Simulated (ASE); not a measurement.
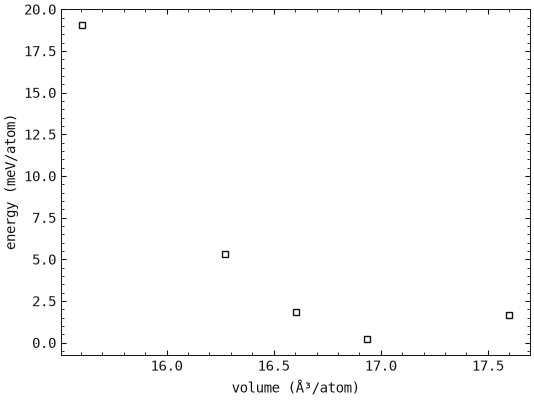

The plot gives the computed energy against volume for Al, space group Fm-3m (No. 225).

Starting cell:
```
Al
1.0
     0.00000    2.02481    2.02481
     2.02481    0.00000    2.02481
     2.02481    2.02481    0.00000
Al
1
Direct
  0.00000 0.00000 0.00000
```

How it was computed, with ASE ASE 3.29.0: interatomic potential or force field; energies at scaled volumes of the given cell, shape and fractions fixed unless a setting frees them, counted from the fit's minimum, third-order Birch-Murnaghan fit.

method Morse; potentials Morse.

The points at volume 15.94 Å³/atom and 17.27 Å³/atom are left out of the plot. What values does the calculation give there?

```json
{"volume (Å³/atom)": "15.94", "energy (meV/atom)": "10.98"}
{"volume (Å³/atom)": "17.27", "energy (meV/atom)": "0.20"}
```

Caveats: pair parameters drawn not fitted.

The ASE run behind this took 0.56 s of wall time on one thread of Arm Neoverse V2. The host was shared, so the time is rough.
